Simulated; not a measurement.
Run report: PtS2, geometry relaxation (part 1 of 2)

The run: geometry relaxation of PtS2 (slab, 6 atoms in the cell). Method and program: DFT PBE+D3(BJ), scalar-relativistic, plane waves, PAW, PAW set soft_1, no spin polarisation.

The structure derives from an entry of the Crystallography Open Database. The input holds or restrains some coordinates. Forces given for the steps count only the free coordinates.

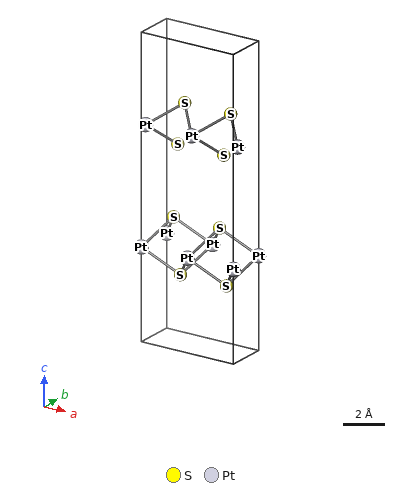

**Figure 1.** The starting structure (ball-and-stick view of the 2 × 1 repeat of the cell, with the vacuum cut short, seen slightly off an axis). An atom can appear more than once, as a periodic image.

**The input**
```yaml
crystal:
  lattice:
    - [3.5415278079, 0.0, 0.0]
    - [-1.7707639039, 3.0670530498, 0.0]
    - [0.0, 0.0, 22.4670615492]
  atoms:
    - { symbol: S, position: [0.6666666667, 0.3333333333, 0.2002932155] }
    - { symbol: Pt, position: [0.0, 0.0, 0.2555954584] }
    - { symbol: S, position: [0.3333333333, 0.6666666667, 0.3107149555] }
    - { symbol: S, position: [0.3333333333, 0.8333333333, 0.4679080368] }
    - { symbol: Pt, position: [1.0, 1.1666666667, 0.5230283141] }
    - { symbol: S, position: [0.6666666667, 0.5, 0.5783300083] }
basis:
  ecutwfc: 420
kpoints:
  mp_grid: { grid: [9, 9, 1] }
hamiltonian:
  xc: pbe
  pseudopotentials: { kind: paw, paw: { folder: soft_1 } }
  dispersion: d3bj
scf:
  occupations: { method: gaussian, width: 0.05 }
output:
  forces: true
  eigenvalues: true
relax:
  adjacent_minimum: "off"
  f_tol: 0.003
  max_steps: 20
  constraints: [{ site: 0 }, { sites: [1, 2, 3, 4, 5], fix: xy }]
efield:
  axis: 3
  dipole_correction: true
  ramp_width: 0.04
```

Run on 1 thread of Arm Neoverse V2, 24 GiB of memory available, shared host.

Launch command:
```bash
dft run input.yaml --threads 1 --pin off --max-ram 3072MiB --backend cpu --events-out ev --progress --plain --runs-dir out
```

**Output**
```
Engine: dft, aarch64-unknown-linux-gnu
Pseudopotentials: kind: paw
Pseudopotential: S, paw, valence charge 6, recommended cutoff 420 eV (normal), [file]
Pseudopotential: Pt, paw, valence charge 18, recommended cutoff 420 eV (normal), [file]
Functional definition: PBE
  parameter kappa = 0.804
  parameter beta = 0.06672455060314922
  exchange = pbe_x(kappa = kappa, mu = beta*pi^2/3)
  correlation = pbe_c(beta = beta)
Crystal: 6 atoms, lattice volume = 244.038 Å³
Basis set: ecut = 420 eV, 4713 PW (Γ), exchange–correlation on 48×48×320 points (8 copies of the dense FFT grid, shifted against one another)
Bands: 36, of which v1, the nominal top of the filled ones, is band 30 counted from 1 (29 counted from 0)
Symmetry: 1 space group operations
k-points: 41 of 81 (time reversal used)
Non-local potential: S, projectors of the file, l = 0: 2, l = 1: 2, l = 2: 1
Non-local potential: Pt, projectors of the file, l = 0: 3, l = 1: 2, l = 2: 2, l = 3: 1
PAW form: soft (Blöchl's): semilocal exchange-correlation on the pseudo side does not see the compensation charge
PAW one-centre angular grid: S, 110 points (default); XC on 64 Gauss nodes
PAW one-centre angular grid: Pt, 590 points (default); XC on 64 Gauss nodes
Initial density: superposition of atomic densities (neutral atoms: chi_scale 0, normalization atom)
Initial wavefunctions: pseudopotential atomic-orbital guess
Functional: x = pbe(κ = 0.804, μ = 0.2195149727645171), c = pbe(β = 0.06672455060314922)
SCF iter   1: F=—  HF=-28664.388820 eV  |F-HF|=—  |Δ(HF+E_count)|=         —  Δρ=6.93e-2  dr2=1.44e1  ethr=3.10e-3  p=-0.000 e·Å  D=-4.34e-6 V/Å  ΔV_dip=0.00 eV  dr2_dipole=8.34e-8  V_vac-E_F(+/−)=4.78/4.78 eV  ⟨swp⟩=11.3  Hψ=8306  notcnv=0
efield: sawtooth ramp at fractional position 0.8693 (placed from the atoms, in the widest stretch of the axis that holds none; the zero of the levels goes with the place), width 0.0400; the density the first Hamiltonian is built on has a dipole p = -0.000 e·Å; the dipole correction subtracts the counter field D = -4.34e-6 V/Å, which shifts the + side's vacuum level by +0.00 eV against the − side's; the planar-averaged density in the ramp window peaks in size at 6.4e-6 e/Å³
preconditioner: auto → Resta (q_TF=auto, 2.159 Å⁻¹)  ε∞=4.4  [insulator: Δε(μ)=1.529 eV  Ē_g=8.494 eV  σ=0.050 eV  W_gap=1.00  n_scr=44 (ndim 8)  ℏωp=15.8 eV  f_vac=0.490  D(μ)=0.00/eV (n_scr^D=0)  ε∞_Penn≈4.4  vacuum switching on, ρ_ref=5.2e-3 e/Å³]
SCF iter   2: F=—  HF=-28662.174491 eV  |F-HF|=—  |Δ(HF+E_count)|=    2.21e0  Δρ=2.71e-2  dr2=2.47e0  ethr=3.10e-3  p=0.000 e·Å  D=2.90e-5 V/Å  ΔV_dip=-0.00 eV  dr2_dipole=2.34e-7  V_vac-E_F(+/−)=5.78/5.78 eV  ⟨swp⟩=3.5  Hψ=3930  notcnv=0  defer=82
SCF iter   3: F=—  HF=-28661.731149 eV  |F-HF|=—  |Δ(HF+E_count)|=   4.43e-1  Δρ=1.30e-2  dr2=1.56e-1  ethr=3.10e-3  p=-0.000 e·Å  D=-1.56e-5 V/Å  ΔV_dip=0.00 eV  dr2_dipole=2.00e-8  V_vac-E_F(+/−)=5.54/5.54 eV  ⟨swp⟩=2.8  Hψ=2530  notcnv=0  defer=82
SCF iter   4: F=—  HF=-28661.721039 eV  |F-HF|=—  |Δ(HF+E_count)|=   1.01e-2  Δρ=1.20e-3  dr2=5.89e-3  ethr=2.61e-4  p=0.000 e·Å  D=9.43e-5 V/Å  ΔV_dip=-0.00 eV  dr2_dipole=1.49e-6  V_vac-E_F(+/−)=5.39/5.39 eV  ⟨swp⟩=2.6  Hψ=2428  notcnv=0  defer=82
SCF iter   5: F=—  HF=-28661.721437 eV  |F-HF|=—  |Δ(HF+E_count)|=   3.98e-4  Δρ=4.46e-4  dr2=1.76e-3  ethr=9.82e-6  p=-0.000 e·Å  D=-1.83e-4 V/Å  ΔV_dip=0.00 eV  dr2_dipole=5.68e-6  V_vac-E_F(+/−)=5.37/5.37 eV  ⟨swp⟩=2.0  Hψ=2153  notcnv=0  defer=82
SCF iter   6: F=—  HF=-28661.721835 eV  |F-HF|=—  |Δ(HF+E_count)|=   3.98e-4  Δρ=4.19e-4  dr2=2.67e-3  ethr=2.93e-6  p=0.000 e·Å  D=2.57e-4 V/Å  ΔV_dip=-0.01 eV  dr2_dipole=1.13e-5  V_vac-E_F(+/−)=5.38/5.39 eV  ⟨swp⟩=2.3  Hψ=2037  notcnv=0  defer=82
SCF iter   7: F=—  HF=-28661.721692 eV  |F-HF|=—  |Δ(HF+E_count)|=   1.43e-4  Δρ=1.17e-4  dr2=1.35e-4  ethr=2.93e-6  p=0.000 e·Å  D=2.93e-5 V/Å  ΔV_dip=-0.00 eV  dr2_dipole=2.36e-7  V_vac-E_F(+/−)=5.37/5.37 eV  ⟨swp⟩=1.6  Hψ=1501  notcnv=0  defer=82
SCF iter   8: F=—  HF=-28661.721721 eV  |F-HF|=—  |Δ(HF+E_count)|=   2.86e-5  Δρ=2.09e-5  dr2=2.85e-6  ethr=2.24e-7  p=0.000 e·Å  D=3.05e-5 V/Å  ΔV_dip=-0.00 eV  dr2_dipole=2.31e-7  V_vac-E_F(+/−)=5.36/5.36 eV  ⟨swp⟩=2.2  Hψ=2193  notcnv=0  defer=82
SCF iter   9: F=—  HF=-28661.721722 eV  |F-HF|=—  |Δ(HF+E_count)|=   6.79e-7  Δρ=1.28e-5  dr2=1.94e-6  ethr=4.76e-9  p=-0.000 e·Å  D=-6.36e-5 V/Å  ΔV_dip=0.00 eV  dr2_dipole=6.34e-7  V_vac-E_F(+/−)=5.36/5.36 eV  ⟨swp⟩=2.3  Hψ=2341  notcnv=0  defer=82
SCF iter  10: F=—  HF=-28661.721722 eV  |F-HF|=—  |Δ(HF+E_count)|=   2.56e-8  Δρ=6.80e-6  dr2=5.11e-7  ethr=3.24e-9  p=0.000 e·Å  D=3.15e-5 V/Å  ΔV_dip=-0.00 eV  dr2_dipole=1.75e-7  V_vac-E_F(+/−)=5.36/5.36 eV  ⟨swp⟩=2.0  Hψ=1731  notcnv=0  defer=82
SCF iter  11: F=-28661.721722 eV  HF=-28661.721722 eV  |F-HF|=4.97e-8  |Δ(HF+E_count)|=   5.95e-9  Δρ=2.53e-6  dr2=6.05e-8  ethr=3.75e-10  p=0.000 e·Å  D=8.28e-6 V/Å  ΔV_dip=-0.00 eV  dr2_dipole=1.86e-8  V_vac-E_F(+/−)=5.36/5.36 eV  ⟨swp⟩=15.3  Hψ=6735  notcnv=0
SCF 1 converged in 11 iterations: F = -28661.721722 eV  dr2 = 6.05e-8
  greatest PAW one-centre occupation: 1.000 electrons in one spin orbital (limit 2), on the Pt atom at site 4 (counted from 0), in its partial waves of l = 0
relax step   1: F+E_penalty+E_count = -28661.72172170 eV  Δ(F+E_penalty+E_count) = +0.000e0 eV  max|allowed force component| = 2.551e-2 eV/Å  Δτ_max = 0.0000 Å  (11 SCF iters, dr2 threshold 2.25e-7 eV, accepted)
Initial density: handed on by an earlier stage of this run
Initial wavefunctions: those handed on with the density
iter 1 solved again at ethr=1.43e-4 eV; its pass at ethr=3.10e-3 eV (dr2=8.56e-2 eV) is discarded
SCF iter   1: F=—  HF=-28661.724574 eV  |F-HF|=—  |Δ(HF+E_count)|=         —  Δρ=1.13e-2  dr2=8.35e-2  ethr=1.43e-4  p=0.000 e·Å  D=9.24e-6 V/Å  ΔV_dip=-0.00 eV  dr2_dipole=3.05e-4  V_vac-E_F(+/−)=5.33/5.33 eV  ⟨swp⟩=1.9  Hψ=6167  notcnv=0  defer=82
efield: sawtooth ramp at fractional position 0.8693 (handed on by an earlier solve), width 0.0400; the density the first Hamiltonian is built on has a dipole p = 0.000 e·Å; the dipole correction subtracts the counter field D = 9.24e-6 V/Å, which shifts the + side's vacuum level by -0.00 eV against the − side's; the planar-averaged density in the ramp window peaks in size at 7.1e-6 e/Å³
preconditioner: auto → Resta (q_TF=auto, 2.159 Å⁻¹)  ε∞=4.5  [insulator: Δε(μ)=1.328 eV  Ē_g=8.447 eV  σ=0.050 eV  W_gap=1.00  n_scr=44 (ndim 8)  ℏωp=15.8 eV  f_vac=0.505  D(μ)=0.00/eV (n_scr^D=0)  ε∞_Penn≈4.5  vacuum switching on, ρ_ref=5.2e-3 e/Å³]
SCF iter   2: F=—  HF=-28661.721805 eV  |F-HF|=—  |Δ(HF+E_count)|=   2.77e-3  Δρ=6.07e-3  dr2=2.37e-2  ethr=1.39e-4  p=-0.003 e·Å  D=-2.38e-3 V/Å  ΔV_dip=0.05 eV  dr2_dipole=4.21e-4  V_vac-E_F(+/−)=5.39/5.34 eV  ⟨swp⟩=2.2  Hψ=1836  notcnv=0  defer=82
SCF iter   3: F=—  HF=-28661.727012 eV  |F-HF|=—  |Δ(HF+E_count)|=   5.21e-3  Δρ=1.74e-3  dr2=3.52e-2  ethr=3.95e-5  p=0.007 e·Å  D=5.52e-3 V/Å  ΔV_dip=-0.12 eV  dr2_dipole=4.44e-3  V_vac-E_F(+/−)=5.23/5.36 eV  ⟨swp⟩=2.1  Hψ=2338  notcnv=0  defer=82
SCF iter   4: F=—  HF=-28661.723542 eV  |F-HF|=—  |Δ(HF+E_count)|=   3.47e-3  Δρ=4.19e-4  dr2=6.80e-4  ethr=3.95e-5  p=-0.000 e·Å  D=-1.49e-4 V/Å  ΔV_dip=0.00 eV  dr2_dipole=5.32e-5  V_vac-E_F(+/−)=5.35/5.34 eV  ⟨swp⟩=2.0  Hψ=1664  notcnv=0  defer=82
SCF iter   5: F=—  HF=-28661.723517 eV  |F-HF|=—  |Δ(HF+E_count)|=   2.54e-5  Δρ=2.23e-4  dr2=2.04e-4  ethr=1.13e-6  p=0.001 e·Å  D=5.60e-4 V/Å  ΔV_dip=-0.01 eV  dr2_dipole=1.52e-5  V_vac-E_F(+/−)=5.33/5.35 eV  ⟨swp⟩=2.0  Hψ=2337  notcnv=0  defer=82
SCF iter   6: F=—  HF=-28661.723494 eV  |F-HF|=—  |Δ(HF+E_count)|=   2.26e-5  Δρ=6.15e-5  dr2=2.97e-5  ethr=3.40e-7  p=0.000 e·Å  D=2.17e-4 V/Å  ΔV_dip=-0.00 eV  dr2_dipole=3.81e-7  V_vac-E_F(+/−)=5.34/5.34 eV  ⟨swp⟩=2.0  Hψ=2080  notcnv=0  defer=82
SCF iter   7: F=—  HF=-28661.723527 eV  |F-HF|=—  |Δ(HF+E_count)|=   3.25e-5  Δρ=3.29e-5  dr2=9.33e-6  ethr=4.94e-8  p=0.000 e·Å  D=2.35e-4 V/Å  ΔV_dip=-0.01 eV  dr2_dipole=2.57e-6  V_vac-E_F(+/−)=5.34/5.34 eV  ⟨swp⟩=2.0  Hψ=2040  notcnv=0  defer=82
SCF iter   8: F=—  HF=-28661.723527 eV  |F-HF|=—  |Δ(HF+E_count)|=   3.71e-7  Δρ=2.04e-5  dr2=2.30e-6  ethr=1.56e-8  p=0.000 e·Å  D=3.89e-5 V/Å  ΔV_dip=-0.00 eV  dr2_dipole=2.56e-7  V_vac-E_F(+/−)=5.34/5.34 eV  ⟨swp⟩=2.6  Hψ=2226  notcnv=0  defer=82
SCF iter   9: F=—  HF=-28661.723527 eV  |F-HF|=—  |Δ(HF+E_count)|=   1.18e-7  Δρ=4.02e-6  dr2=5.60e-8  ethr=3.83e-9  p=0.000 e·Å  D=4.78e-5 V/Å  ΔV_dip=-0.00 eV  dr2_dipole=8.61e-10  V_vac-E_F(+/−)=5.34/5.34 eV  ⟨swp⟩=2.0  Hψ=2220  notcnv=0  defer=82
SCF iter  10: F=-28661.723527 eV  HF=-28661.723527 eV  |F-HF|=6.14e-9  |Δ(HF+E_count)|=   6.63e-8  Δρ=1.92e-6  dr2=1.43e-8  ethr=6.78e-11  p=0.000 e·Å  D=2.95e-5 V/Å  ΔV_dip=-0.00 eV  dr2_dipole=3.90e-10  V_vac-E_F(+/−)=5.34/5.34 eV  ⟨swp⟩=16.1  Hψ=7863  notcnv=0
SCF 2 converged in 10 iterations: F = -28661.723527 eV  dr2 = 1.43e-8
relax step   2: F+E_penalty+E_count = -28661.72352698 eV  Δ(F+E_penalty+E_count) = -1.805e-3 eV  max|allowed force component| = 4.763e-2 eV/Å  Δτ_max = 0.1195 Å  (10 SCF iters, dr2 threshold 4.07e-8 eV, accepted)
SCF iter   1: F=—  HF=-28661.723787 eV  |F-HF|=—  |Δ(HF+E_count)|=         —  Δρ=1.61e-3  dr2=1.69e-3  ethr=2.84e-5  p=0.000 e·Å  D=2.85e-5 V/Å  ΔV_dip=-0.00 eV  dr2_dipole=2.24e-6  V_vac-E_F(+/−)=5.34/5.34 eV  ⟨swp⟩=2.0  Hψ=3198  notcnv=0  defer=82
efield: sawtooth ramp at fractional position 0.8693 (handed on by an earlier solve), width 0.0400; the density the first Hamiltonian is built on has a dipole p = 0.000 e·Å; the dipole correction subtracts the counter field D = 2.85e-5 V/Å, which shifts the + side's vacuum level by -0.00 eV against the − side's; the planar-averaged density in the ramp window peaks in size at 7.8e-6 e/Å³
preconditioner: auto → Resta (q_TF=auto, 2.159 Å⁻¹)  ε∞=4.5  [insulator: Δε(μ)=1.347 eV  Ē_g=8.450 eV  σ=0.050 eV  W_gap=1.00  n_scr=44 (ndim 8)  ℏωp=15.8 eV  f_vac=0.506  D(μ)=0.00/eV (n_scr^D=0)  ε∞_Penn≈4.5  vacuum switching on, ρ_ref=5.2e-3 e/Å³]
SCF iter   2: F=—  HF=-28661.723677 eV  |F-HF|=—  |Δ(HF+E_count)|=   1.09e-4  Δρ=8.71e-4  dr2=4.89e-4  ethr=2.82e-6  p=0.000 e·Å  D=2.18e-4 V/Å  ΔV_dip=-0.00 eV  dr2_dipole=5.66e-6  V_vac-E_F(+/−)=5.34/5.34 eV  ⟨swp⟩=2.0  Hψ=2431  notcnv=0  defer=82
SCF iter   3: F=—  HF=-28661.723784 eV  |F-HF|=—  |Δ(HF+E_count)|=   1.06e-4  Δρ=2.58e-4  dr2=9.02e-4  ethr=8.15e-7  p=-0.001 e·Å  D=-6.42e-4 V/Å  ΔV_dip=0.01 eV  dr2_dipole=6.43e-5  V_vac-E_F(+/−)=5.36/5.34 eV  ⟨swp⟩=2.0  Hψ=2219  notcnv=0  defer=82
SCF iter   4: F=—  HF=-28661.723699 eV  |F-HF|=—  |Δ(HF+E_count)|=   8.48e-5  Δρ=5.26e-5  dr2=7.49e-6  ethr=8.15e-7  p=0.000 e·Å  D=5.16e-6 V/Å  ΔV_dip=-0.00 eV  dr2_dipole=3.51e-7  V_vac-E_F(+/−)=5.34/5.34 eV  ⟨swp⟩=2.0  Hψ=1682  notcnv=0  defer=82
SCF iter   5: F=—  HF=-28661.723740 eV  |F-HF|=—  |Δ(HF+E_count)|=   4.08e-5  Δρ=2.99e-5  dr2=3.57e-6  ethr=1.25e-8  p=-0.000 e·Å  D=-7.17e-5 V/Å  ΔV_dip=0.00 eV  dr2_dipole=2.10e-7  V_vac-E_F(+/−)=5.34/5.34 eV  ⟨swp⟩=2.4  Hψ=2596  notcnv=0  defer=82
SCF iter   6: F=—  HF=-28661.723739 eV  |F-HF|=—  |Δ(HF+E_count)|=   4.74e-7  Δρ=6.67e-6  dr2=1.83e-7  ethr=5.95e-9  p=-0.000 e·Å  D=-2.28e-5 V/Å  ΔV_dip=0.00 eV  dr2_dipole=1.43e-9  V_vac-E_F(+/−)=5.34/5.34 eV  ⟨swp⟩=2.5  Hψ=2047  notcnv=0  defer=82
SCF iter   7: F=—  HF=-28661.723739 eV  |F-HF|=—  |Δ(HF+E_count)|=   5.49e-8  Δρ=4.39e-6  dr2=1.73e-7  ethr=2.36e-10  p=-0.000 e·Å  D=-3.00e-5 V/Å  ΔV_dip=0.00 eV  dr2_dipole=6.70e-8  V_vac-E_F(+/−)=5.34/5.34 eV  ⟨swp⟩=12.8  Hψ=7100  notcnv=0
SCF iter   8: F=-28661.723739 eV  HF=-28661.723739 eV  |F-HF|=1.15e-8  |Δ(HF+E_count)|=   1.95e-9  Δρ=1.60e-6  dr2=2.06e-8  ethr=2.36e-10  p=0.000 e·Å  D=2.46e-6 V/Å  ΔV_dip=-0.00 eV  dr2_dipole=9.12e-10  V_vac-E_F(+/−)=5.34/5.34 eV  ⟨swp⟩=3.9  Hψ=5673  notcnv=0
SCF 3 converged in 8 iterations: F = -28661.723739 eV  dr2 = 2.06e-8
relax step   3: F+E_penalty+E_count = -28661.72373937 eV  Δ(F+E_penalty+E_count) = -2.124e-4 eV  max|allowed force component| = 7.397e-3 eV/Å  Δτ_max = 0.0178 Å  (8 SCF iters, dr2 threshold 1.42e-7 eV, accepted)
```
